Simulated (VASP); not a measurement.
# Core-hole spectrum of MoS2, part 4 of 4

Aim: an X-ray absorption edge of MoS2 by the supercell core-hole method. The cell has space group P6_3/mmc. The start is a cell from a database of measured crystal structures.

VASP 6.6.1, plane waves and PAW; the level of theory is named at each step.

Still holding for the runs below: This run has no spin polarisation, although Mo can carry a moment.

So far. Step 3 (L2,3 edge, Wyckoff site Mo c, full hole): The smoothed xx curve reaches a tenth of its top at about 2509 eV.

The database entry behind the starting cell differs from later determinations by our own check (about 0.3 % long), so it need not match the best structure at ambient conditions.

**4. L2,3 edge, Wyckoff site Mo c, no hole**

This step: supercell core-hole method, PBE, no hole, no spin polarisation; plane waves and PAW (Mo_sv, Mo_sv, S) (VASP 6.6.1).

With CLZ = 0 the final states feel no hole, which shows what the hole does. NBANDS covers the range above the edge.

The input, INCAR:

```
SYSTEM = MoS2
PREC = Accurate
ENCUT = 400
EDIFF = 1E-06
NELM = 100
ISMEAR = 0
SIGMA = 0.05
LREAL = Auto
ALGO = Normal
GGA = PE
NBANDS = 784
LASPH = .TRUE.
LWAVE = .FALSE.
LCHARG = .FALSE.
ICORELEVEL = 2
CLNT = 1
CLN = 2
CLL = 1
CLZ = 0
CH_LSPEC = .TRUE.
CH_NEDOS = 1500
CH_SIGMA = 0.5
```

The input, POSCAR:

```
MoS2
1.0
    9.5070000000      0.0000000000      0.0000000000
   -4.7535000000      8.2333035138      0.0000000000
    0.0000000000      0.0000000000     12.3240000000
Mo Mo S
1 17 36
Direct
    0.1111111111      0.2222222222      0.2500000000
    0.1111111111      0.5555555556      0.2500000000
    0.1111111111      0.8888888889      0.2500000000
    0.4444444444      0.2222222222      0.2500000000
    0.4444444444      0.5555555556      0.2500000000
    0.4444444444      0.8888888889      0.2500000000
    0.7777777778      0.2222222222      0.2500000000
    0.7777777778      0.5555555556      0.2500000000
    0.7777777778      0.8888888889      0.2500000000
    0.2222222222      0.1111111111      0.7500000000
    0.2222222222      0.4444444444      0.7500000000
    0.2222222222      0.7777777778      0.7500000000
    0.5555555556      0.1111111111      0.7500000000
    0.5555555556      0.4444444444      0.7500000000
    0.5555555556      0.7777777778      0.7500000000
    0.8888888889      0.1111111111      0.7500000000
    0.8888888889      0.4444444444      0.7500000000
    0.8888888889      0.7777777778      0.7500000000
    0.1111111111      0.2222222222      0.6230000000
    0.1111111111      0.5555555556      0.6230000000
    0.1111111111      0.8888888889      0.6230000000
    0.4444444444      0.2222222222      0.6230000000
    0.4444444444      0.5555555556      0.6230000000
    0.4444444444      0.8888888889      0.6230000000
    0.7777777778      0.2222222222      0.6230000000
    0.7777777778      0.5555555556      0.6230000000
    0.7777777778      0.8888888889      0.6230000000
    0.2222222222      0.1111111111      0.1230000000
    0.2222222222      0.4444444444      0.1230000000
    0.2222222222      0.7777777778      0.1230000000
    0.5555555556      0.1111111111      0.1230000000
    0.5555555556      0.4444444444      0.1230000000
    0.5555555556      0.7777777778      0.1230000000
    0.8888888889      0.1111111111      0.1230000000
    0.8888888889      0.4444444444      0.1230000000
    0.8888888889      0.7777777778      0.1230000000
    0.1111111111      0.2222222222      0.8770000000
    0.1111111111      0.5555555556      0.8770000000
    0.1111111111      0.8888888889      0.8770000000
    0.4444444444      0.2222222222      0.8770000000
    0.4444444444      0.5555555556      0.8770000000
    0.4444444444      0.8888888889      0.8770000000
    0.7777777778      0.2222222222      0.8770000000
    0.7777777778      0.5555555556      0.8770000000
    0.7777777778      0.8888888889      0.8770000000
    0.2222222222      0.1111111111      0.3770000000
    0.2222222222      0.4444444444      0.3770000000
    0.2222222222      0.7777777778      0.3770000000
    0.5555555556      0.1111111111      0.3770000000
    0.5555555556      0.4444444444      0.3770000000
    0.5555555556      0.7777777778      0.3770000000
    0.8888888889      0.1111111111      0.3770000000
    0.8888888889      0.4444444444      0.3770000000
    0.8888888889      0.7777777778      0.3770000000
```

The input, KPOINTS:

```
Automatic mesh
0
Gamma
2 2 2
0 0 0
```

Potentials, in the order of the species: Mo_sv, Mo_sv and S (PBE family, release 64).

The run is started by

```console
$ mpirun -np 8 vasp_std
```

What it wrote:

```text
[... set-up lines as in an earlier step ...]
 entering main loop
       N       E                     dE             d eps       ncg     rms          rms(c)
DAV:   1     0.428964225535E+04    0.42896E+04   -0.17731E+05  6384   0.464E+02
DAV:   2    -0.220141562443E+03   -0.45098E+04   -0.42719E+04  7248   0.188E+02
DAV:   3    -0.417455833797E+03   -0.19731E+03   -0.19379E+03  7368   0.407E+01
DAV:   4    -0.419050175091E+03   -0.15943E+01   -0.15935E+01  7216   0.361E+00
DAV:   5    -0.419065316650E+03   -0.15142E-01   -0.15141E-01  7320   0.341E-01    0.101E+02
DAV:   6    -0.399911976486E+03    0.19153E+02   -0.14105E+01  7096   0.905E+00    0.386E+01
DAV:   7    -0.396413843641E+03    0.34981E+01   -0.33521E+00  6600   0.574E+00    0.272E+01
DAV:   8    -0.392629614258E+03    0.37842E+01   -0.12772E+00  6672   0.297E+00    0.603E+00
DAV:   9    -0.392485493537E+03    0.14412E+00   -0.38738E-01  7024   0.734E-01    0.177E+00
DAV:  10    -0.392487174491E+03   -0.16810E-02   -0.10042E-02  7056   0.102E-01    0.951E-01
DAV:  11    -0.392488753943E+03   -0.15795E-02   -0.24467E-03  7160   0.503E-02    0.200E-01
DAV:  12    -0.392488871456E+03   -0.11751E-03   -0.32914E-04  7104   0.257E-02    0.122E-01
DAV:  13    -0.392488918195E+03   -0.46739E-04   -0.10312E-04  7096   0.178E-02    0.976E-02
DAV:  14    -0.392488954482E+03   -0.36288E-04   -0.51465E-05  6816   0.115E-02    0.335E-02
DAV:  15    -0.392488960956E+03   -0.64735E-05   -0.81952E-06  7328   0.352E-03    0.121E-02
DAV:  16    -0.392488961024E+03   -0.68299E-07   -0.80174E-07  6304   0.165E-03
   1 F= -.39248896E+03 E0= -.39248896E+03  d E =-.142801E-24
 Starting Core_Hole_Spec
 Ending Core_Hole_Spec
```

Run time: 7.1 min. Hardware: 8 MPI ranks of Intel Xeon 6975P-C (Granite Rapids), shared host; peak memory 3 GiB; 57 min of CPU time.

Parts of OUTCAR (step 4):

```text
 Found      4 irreducible k-points:

   NELECT =     468.0000    total number of electrons

 the core state eigenenergies are
   1-  1s -19809.0332  2s  -2789.2199  2p  -2492.2205  3s   -466.4103  3p   -369.1172
       3d   -210.9415
   2-  1s -19809.0332  2s  -2789.2199  2p  -2492.2205  3s   -466.4103  3p   -369.1172
       3d   -210.9415
   3-  1s -19809.0332  2s  -2789.2199  2p  -2492.2205  3s   -466.4103  3p   -369.1172
       3d   -210.9415
   4-  1s -19809.0332  2s  -2789.2199  2p  -2492.2205  3s   -466.4103  3p   -369.1172
       3d   -210.9415
   5-  1s -19809.0332  2s  -2789.2199  2p  -2492.2205  3s   -466.4103  3p   -369.1172
       3d   -210.9415
   6-  1s -19809.0326  2s  -2789.2194  2p  -2492.2199  3s   -466.4098  3p   -369.1167
       3d   -210.9411
   7-  1s -19809.0332  2s  -2789.2199  2p  -2492.2205  3s   -466.4103  3p   -369.1172
       3d   -210.9415
   8-  1s -19809.0332  2s  -2789.2200  2p  -2492.2205  3s   -466.4103  3p   -369.1172
       3d   -210.9416
   9-  1s -19809.0332  2s  -2789.2199  2p  -2492.2205  3s   -466.4103  3p   -369.1172
       3d   -210.9415
  10-  1s -19809.0331  2s  -2789.2199  2p  -2492.2204  3s   -466.4102  3p   -369.1171
       3d   -210.9415
  11-  1s -19809.0331  2s  -2789.2199  2p  -2492.2204  3s   -466.4102  3p   -369.1171
       3d   -210.9415
  12-  1s -19809.0331  2s  -2789.2199  2p  -2492.2204  3s   -466.4102  3p   -369.1172
       3d   -210.9415
  13-  1s -19809.0331  2s  -2789.2199  2p  -2492.2204  3s   -466.4102  3p   -369.1172
       3d   -210.9415
  14-  1s -19809.0331  2s  -2789.2199  2p  -2492.2204  3s   -466.4102  3p   -369.1171
       3d   -210.9415
  15-  1s -19809.0331  2s  -2789.2199  2p  -2492.2204  3s   -466.4102  3p   -369.1172
       3d   -210.9415
  16-  1s -19809.0331  2s  -2789.2199  2p  -2492.2204  3s   -466.4102  3p   -369.1171
       3d   -210.9415
  17-  1s -19809.0331  2s  -2789.2199  2p  -2492.2204  3s   -466.4102  3p   -369.1171
       3d   -210.9415
  18-  1s -19809.0331  2s  -2789.2199  2p  -2492.2204  3s   -466.4102  3p   -369.1171
       3d   -210.9415
  19-  1s  -2392.4377  2s   -198.4863  2p   -143.2617
  20-  1s  -2392.4377  2s   -198.4863  2p   -143.2617
  21-  1s  -2392.4377  2s   -198.4863  2p   -143.2617
[...]
53-  1s  -2392.4377  2s   -198.4863  2p   -143.2616
  54-  1s  -2392.4376  2s   -198.4863  2p   -143.2616

 E-fermi :   7.8438

 k-point     1 :       0.0000    0.0000    0.0000
  band No.  band energies     occupation
    ...
    230       6.7318      2.00000
    231       6.7318      2.00000
    232       6.8941      2.00000
    233       6.8941      2.00000
    234       7.4848      2.00000
    235       8.5504      0.00000
    236       8.5504      0.00000
    237       8.5504      0.00000
    238       8.5504      0.00000
    239       8.8906      0.00000
    ...

 k-point     2 :       0.5000    0.0000    0.0000
  band No.  band energies     occupation
    ...
    230       6.3932      2.00000
    231       6.3932      2.00000
    232       6.3932      2.00000
    233       6.7161      2.00000
    234       6.7161      2.00000
    235       8.3846      0.00000
    236       8.3846      0.00000
    237       8.8434      0.00000
    238       8.8434      0.00000
    239       8.8434      0.00000
    ...

  Total        8.7156252      8.7156252     11.0658200      0.0000000     -0.0000000      0.0000000
  in kB       14.4757081     14.4757081     18.3791269      0.0000000     -0.0000000      0.0000000
  external PRESSURE =      15.7768477 kB  Pullay stress =       0.0000000 kB

 POSITION                                       TOTAL-FORCE (eV/Angst)
 -----------------------------------------------------------------------------------
      0.00000      1.82962      3.08100         0.000000     -0.000000     -0.000000
     -1.58450      4.57406      3.08100         0.000214      0.000073     -0.000000
     -3.16900      7.31849      3.08100         0.000170      0.000149     -0.000000
      3.16900      1.82962      3.08100        -0.000044     -0.000222     -0.000000
      1.58450      4.57406      3.08100        -0.000214      0.000073     -0.000000
     -0.00000      7.31849      3.08100         0.000000     -0.000000     -0.000000
      6.33800      1.82962      3.08100         0.000044     -0.000222     -0.000000
      4.75350      4.57406      3.08100         0.000000     -0.000000     -0.000000
      3.16900      7.31849      3.08100        -0.000170      0.000149     -0.000000
      1.58450      0.91481      9.24300        -0.000032      0.000019     -0.000000
      0.00000      3.65925      9.24300         0.000000     -0.000037     -0.000000
     -1.58450      6.40368      9.24300        -0.000214     -0.000124     -0.000000
      4.75350      0.91481      9.24300         0.000000      0.000248     -0.000000
      3.16900      3.65925      9.24300         0.000180      0.000104     -0.000000
      1.58450      6.40368      9.24300         0.000214     -0.000124     -0.000000
      7.92250      0.91481      9.24300         0.000032      0.000019     -0.000000
      6.33800      3.65925      9.24300        -0.000180      0.000104     -0.000000
      4.75350      6.40368      9.24300         0.000000     -0.000208     -0.000000
      0.00000      1.82962      7.67785         0.000000     -0.000000      0.071977
     -1.58450      4.57406      7.67785         0.000201      0.000048      0.071575
     -3.16900      7.31849      7.67785         0.000142      0.000150      0.071575
      3.16900      1.82962      7.67785        -0.000059     -0.000198      0.071575
      1.58450      4.57406      7.67785        -0.000201      0.000048      0.071575
     -0.00000      7.31849      7.67785         0.000000     -0.000000      0.071500
      6.33800      1.82962      7.67785         0.000059     -0.000198      0.071575
      4.75350      4.57406      7.67785         0.000000     -0.000000      0.071249
      3.16900      7.31849      7.67785        -0.000142      0.000150      0.071575
      1.58450      0.91481      1.51585        -0.000065      0.000037      0.071771
      0.00000      3.65925      1.51585         0.000000     -0.000075      0.071771
     -1.58450      6.40368      1.51585        -0.000240     -0.000138      0.071299
      4.75350      0.91481      1.51585        -0.000000      0.000277      0.071299
      3.16900      3.65925      1.51585         0.000151      0.000087      0.071690
      1.58450      6.40368      1.51585         0.000240     -0.000138      0.071299
      7.92250      0.91481      1.51585         0.000065      0.000037      0.071771
      6.33800      3.65925      1.51585        -0.000151      0.000087      0.071690
      4.75350      6.40368      1.51585        -0.000000     -0.000174      0.071690
      0.00000      1.82962     10.80815         0.000000     -0.000000     -0.071977
     -1.58450      4.57406     10.80815         0.000201      0.000048     -0.071575
[...]
-----------------------------------------------------------------------------------
    total drift:                               -0.000000     -0.000009      0.000000

  FREE ENERGIE OF THE ION-ELECTRON SYSTEM (eV)
  ---------------------------------------------------
  free  energy   TOTEN  =      -392.4889610240 eV

  energy  without entropy=     -392.4889610240  energy(sigma->0) =     -392.48896102

[... 9 parts as in an earlier step ...]

[... 2 further parts left out ...]
```

Numbers from this step:

| Quantity | Value |
| --- | --- |
| free energy (TOTEN) | -392.4890 eV |
| Fermi energy | 7.844 eV |
| pressure | 1.578 GPa |

The imaginary dielectric function times 10^5 has structure finer than the step of the table below, so its rows give means over 5 eV, whole bins alone (the curve runs from 2507 to 2552 eV). Peaks (eV: height): xx 2511.9: 2.27; zz 2512.1: 2.19, 2519.6: 0.374.

Smoothed further by a Gaussian, to a width of roughly 2 to 2.4 eV in all; heights scale with one over the cell volume; the energy axis is the program's own, and the fall at its high end is where NBANDS ends. Imaginary dielectric function times 10^5 against photon energy; means over each step:

```
photon energy (eV)      xx      zz
              2510   0.908   0.822
              2515   0.529   0.667
              2520   0.367   0.335
              2525   0.243   0.259
              2530   0.186   0.169
              2535   0.195   0.199
              2540   0.121   0.124
              2545  2.6e-4  4.2e-4
```

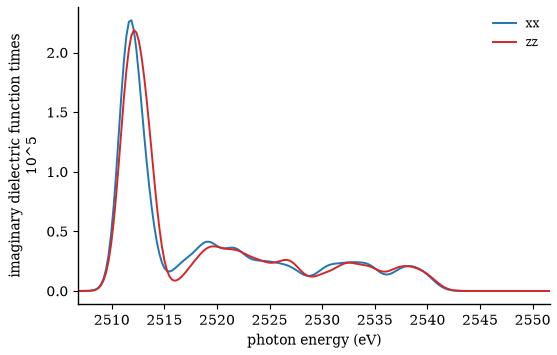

Imaginary dielectric function times 10^5, plotted against photon energy.

The smoothed xx curve reaches a tenth of its top at about 2510 eV.

**5. Summary**

This step: supercell core-hole method, PBE; plane waves and PAW (VASP 6.6.1).

Derived from the runs above.

Core-hole runs:

```
site       hole  cost (core minutes)
Mo c  full hole                73.48
Mo c    no hole                56.81
```

**6. Summary of results**

```
L2,3 edge of Mo c, full hole : xx reaches a tenth of its top at 2508.7 eV on the program's axis; share within the next 5 eV of the next 20 eV: 66 %
L2,3 edge of Mo c, no hole   : xx reaches a tenth of its top at 2509.5 eV on the program's axis; share within the next 5 eV of the next 20 eV: 62 %
```

The Mo L2,3 edge, for light polarised along x, reaches a tenth of its top at 2508.7 eV on the program's axis. That mark passes over any weaker pre-edge, and only dipole transitions enter. In the charged run (full hole) weight just under or at the onset may be a state bound to the hole or the highest filled band counted as a final state; this wasn't checked, so onset and share of that run are in doubt. Share of the first 20 eV of absorption that lies within 5 eV of the onset: 62 % with no hole and 66 % with full hole. The hole draws weight to the edge. One site of the element was run (Wyckoff letter c). With 54 atoms and a 2×2×2 mesh the peak shapes still carry the imprint of the mesh. The fall at the high end is where NBANDS ends. The method knows neither the spin-orbit splitting of the core shell nor multiplets, so the measured edge has more structure; for so heavy an atom the two spin-orbit partners are separate edges, far apart. The other core electrons stay frozen, so neither the program's energy axis nor the change of TOTEN is an excitation energy; spectra are aligned at the onset when set beside measurement. Not tabulated here, as repeats of values shown or as unfit to read for their mesh, reference level or band range: gaps (L2,3 edge, supercell without a hole); pressures of a box with vacuum or a charge (L2,3 edge); core levels (L2,3 edge).

[Lines on the potential files, build, host, timing and source positions are cut from VASP's logs without a mark.]

[Logs are printed without paths, hosts, clocks, repeated set-up lines and the standing remarks that a program may print on its own settings, such as how far it seeks lower states.]

[Hosts, paths, dates, database ids (printed as entryN), source tags and the programs' standing remarks are cut or masked in the printed files.]
